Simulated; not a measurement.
# Band gap of Be3N2 (R3m) from density functionals to GW, part 2 of 2

Wanted: a ladder of band gaps for Be3N2 (R3m), cheapest first.

Density functionals, hybrids and G0W0, plane waves, PAW. Known limits of the many-body steps: not at the basis limit.

So far. Step 5 (PBE0 on the 6×6×6 mesh): The gap stands +2.05 eV against LDA. Step 6 (G0W0@LDA, 8×8×8 mesh, 269 empty bands, screening to 230 …): The gap on the mesh goes from 2.70 eV to 4.35 eV, a correction of +1.65 eV. Between the two edge states, bare exchange in place of the xc potential would open the gap by 8.52 eV, and correlation takes back 6.87 eV.

In doubt: masses and optical values from hybrid runs of this build are listed as unsure (steps 7, 8), which bears on the screening that GW takes from such a start.

### Step 7. G0W0@HSE06, 8×8×8 mesh, 125 empty bands, screening to 138 eV, PAW set soft_1 files

One-shot GW remembers its start. Another functional's orbitals and levels show by how much. Bands and cutoff are not those of the step before, so part of the change comes from them.

This step: G0W0 on HSE06, plane waves, PAW; PAW set soft_1.

The input, input.yaml:

```yaml
crystal:
  lattice:
    - [1.4198050555, 0.819724831, 4.8662156628]
    - [-1.4198050555, 0.819724831, 4.8662156628]
    - [0.0, -1.639449662, 4.8662156628]
  atoms:
    - { symbol: Be, position: [0.85900108, 0.85900108, 0.85900108] }
    - { symbol: Be, position: [0.31769456, 0.31769456, 0.31769456] }
    - { symbol: Be, position: [0.08880677, 0.08880677, 0.08880677] }
    - { symbol: "N", position: [0.20416268, 0.20416268, 0.20416268] }
    - { symbol: "N", position: [0.70843491, 0.70843491, 0.70843491] }
kpoints:
  mp_grid: { grid: [8, 8, 8] }
hamiltonian:
  xc: hse06
  pseudopotentials: { kind: paw, paw: { folder: soft_1 } }
scf:
  occupations: { method: fixed }
gw:
  n_empty_bands: 125
  ecut_chi: 138
  qp_bands: [v2, c2]
  qp_kpoints: band_edges
  screening: { model: contour_deformation }
```

Command:

```bash
$ dft run input.yaml --threads 2 --pin off --max-ram 73728MiB --backend cuda --events-out ev --progress --plain --runs-dir out --devices 1 --max-vram 13GiB
```

Numbers of over 12 decimals in the logs are rounded to 6 here.

Log:

```text
GPUs: using 1 of 1 available (devices: 1).
[...]
GPU FFT provider: cuFFT
GPU libraries: cuBLAS 13.8.2, cuFFT 12.4.0, cuSOLVER 12.3.4
Crystal: 5 atoms, lattice volume = 33.981 Å³
Basis set: ecut = 420 eV, 671 PW (Γ)
Bands: 13, of which v1, the nominal top of the filled ones, is band 8 counted from 1 (7 counted from 0)
Symmetry: 6 space group operations
[...]
k-points: 65 of 512 (time reversal used)
[...]
1     9     15.2009    -9.2172    -4.5270   -14.2978  0.8338    15.7563    15.7545  root
     1    10     16.4589    -6.4061    -4.6467   -11.6266  0.8454    17.0345    17.0327  root
[...]
64     7      6.6918   -21.9959     2.9163   -18.7728  0.8209     6.3845     6.3851  root
    64     8      6.6918   -21.9959     2.9163   -18.7728  0.8209     6.3845     6.3851  root
    64     9     15.6342    -9.0606    -4.7800   -14.4395  0.8309    16.2353    16.2331  root
    64    10     17.5871    -8.7144    -4.9559   -14.2452  0.8207    18.1645    18.1620  root
[key lines of the parts left out:]
Free energy (F): -1051.775430 eV
Fermi energy:    7.078761 eV
```

It took 2 min on 1 × NVIDIA H100 80GB HBM3 (shared by 6 runs) with 2 threads of AMD EPYC 7R13 (Zen 3), shared host; peak memory 2.2 GiB; 2.7 min of CPU time.

This step gave:

```
bands summed                                 : 133
RPA ε∞ on this mesh (eigenvalues)            : 3.751, 3.751, 4.063
plane waves in the screening matrix          : 129
G0W0 gap on the mesh                         : 4.691 eV
k of the valence top                         : 0, 0, 0
k of the conduction bottom                   : 0, -0.5, -0.5
starting gap on the mesh                     : 4.018 eV
least direct G0W0 gap on the computed points : 5.803 eV
```

Against the run with 8×8×8 mesh, 269 empty bands, screening to 230 eV, PAW set soft_1 files on LDA, the gap moves by +0.34 eV, while the start moved by +1.32 eV.

### Step 8. G0W0@PBE0, 8×8×8 mesh, 125 empty bands, screening to 138 eV, PAW set soft_1 files

This step: G0W0 on PBE0, plane waves, PAW; PAW set soft_1.

input.yaml: that of step 7 with these lines changed.

```diff
@@ -14,3 +14,3 @@
 hamiltonian:
-  xc: hse06
+  xc: pbe0
   pseudopotentials: { kind: paw, paw: { folder: soft_1 } }
```

Log:

```text
GPUs: using 1 of 1 available (devices: 1).
[...]
GPU FFT provider: cuFFT
GPU libraries: cuBLAS 13.8.2, cuFFT 12.4.0, cuSOLVER 12.3.4
Crystal: 5 atoms, lattice volume = 33.981 Å³
Basis set: ecut = 420 eV, 671 PW (Γ)
Bands: 13, of which v1, the nominal top of the filled ones, is band 8 counted from 1 (7 counted from 0)
Symmetry: 6 space group operations
[...]
k-points: 65 of 512 (time reversal used)
[...]
1     9     15.5720    -9.2056    -4.4216   -13.9231  0.8415    15.8682    15.8678  root
     1    10     16.8423    -6.4030    -4.5381   -11.2425  0.8526    17.1441    17.1436  root
[...]
64     7      6.3022   -22.0038     2.8139   -19.1753  0.8287     6.2877     6.2877  root
    64     8      6.3022   -22.0038     2.8139   -19.1753  0.8287     6.2877     6.2877  root
    64     9     16.0132    -9.0562    -4.6666   -14.0623  0.8387    16.3534    16.3528  root
    64    10     17.9741    -8.7091    -4.8282   -13.8568  0.8298    18.2944    18.2937  root
[key lines of the parts left out:]
Free energy (F): -1052.022531 eV
Fermi energy:    6.696722 eV
```

Wall time 2.1 min (1 × NVIDIA H100 80GB HBM3 (shared by 6 runs) with 2 threads); peak memory 2.2 GiB; 2.7 min of CPU time.

This step gave:

| Item | Value |
| --- | --- |
| bands summed | 133 |
| RPA ε∞ on this mesh (eigenvalues) | 3.585, 3.585, 3.860 |
| plane waves in the screening matrix | 129 |
| G0W0 gap on the mesh | 4.867 eV |
| k of the valence top | 0, 0, 0 |
| k of the conduction bottom | 0, -0.5, -0.5 |
| starting gap on the mesh | 4.754 eV |
| least direct G0W0 gap on the computed points | 5.985 eV |

Against the run with 8×8×8 mesh, 125 empty bands, screening to 138 eV, PAW set soft_1 files on HSE06, the gap moves by +0.18 eV, while the start moved by +0.74 eV.

### Step 9. The ladder

Times are wall times on 1 × NVIDIA H100 80GB HBM3 (shared by 6 runs) with 2 threads of AMD EPYC 7R13 (Zen 3), shared host, good to a factor of about two. G0W0 rows are gaps on the mesh, lowered by the amount that the mesh misses the start's edges, a rough step that assumes the same correction there, and left as they are where G0W0 moved an edge. Each GW time includes its own self-consistent start, and the row with a band path holds that path's cost.

| level | mesh | empty bands, cutoff | gap (eV) | least direct gap (eV) | time |
| --- | --- | --- | --- | --- | --- |
| LDA | 10×10×10 | - | 2.70 | 3.77 | 8.5 s |
| r2SCAN | 10×10×10 | - | 3.41 | 4.49 | 5.6 s |
| HSE06 | 6×6×6 | - | 4.02 | 5.11 | 18 s |
| PBE0 | 6×6×6 | - | 4.76 | 5.85 | 12 s |
| G0W0@LDA | 8×8×8 | 269, 230 eV | 4.35 | - | 2.1 min |
| G0W0@HSE06 | 8×8×8 | 125, 138 eV | 4.69 | - | 2 min |
| G0W0@PBE0 | 8×8×8 | 125, 138 eV | 4.87 | - | 2.1 min |

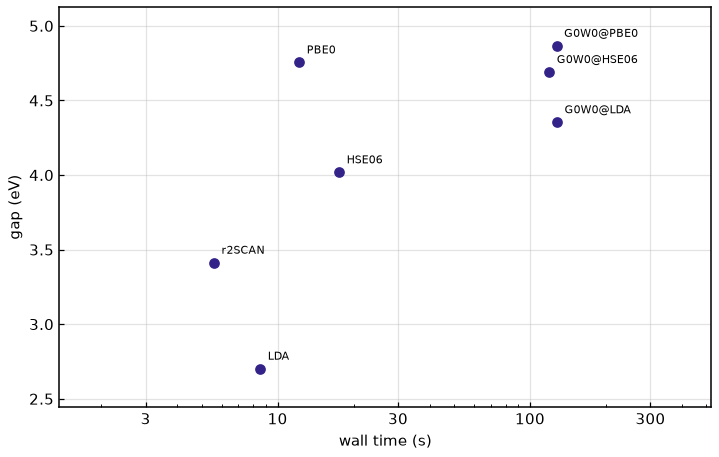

Gap against wall time for each level.

### Step 10. Outcome

| Item | Value |
| --- | --- |
| LDA | 2.70 eV |
| r2SCAN | 3.41 eV |
| HSE06 | 4.02 eV |
| PBE0 | 4.76 eV |
| G0W0@LDA | 4.35 eV (277 bands) |
| G0W0@HSE06 | 4.69 eV (133 bands) |
| G0W0@PBE0 | 4.87 eV (133 bands) |
| how G0W0 is read | gap on the mesh, lowered by the amount that the mesh misses the start's edges, a rough step that assumes the same correction there |
| known limits | not at the basis limit |

What this shows: No functional comes within 0.25 eV of G0W0@LDA. Of the functionals, HSE06 lies nearest G0W0@LDA (−0.34 eV), at 0.14 times its time. The G0W0 values span 0.51 eV over their starting points, which themselves span 2.05 eV; the highest and lowest are at different counts of bands, so the spread is not like for like. PBE0 lies 0.74 eV above HSE06, from the long-range exchange that HSE06 screens away. The G0W0 rows differ in bands and cutoff, so their differences hold a basis part of either sign. Bands and cutoff are finite, so the gap is not at the basis limit. The miss can reach some tenths of an eV and take either sign; the mesh is an error of its own.

[Paths, hosts, dates, memory and timing lines, banners, echoed tables and standing remarks are left out of the program output.]

[Logs are printed without paths, hosts, clocks, repeated set-up lines and the standing remarks that a program may print on its own settings, such as how far it seeks lower states.]

[Runs of the session that timed out or met a known fault of the program may be left out.]

[Cells called generated may have been cut or substituted from an entry of the Crystallography Open Database or the Materials Project.]

[Hosts, paths, dates, database ids (printed as entryN), source tags and the programs' standing remarks are cut or masked in the printed files.]
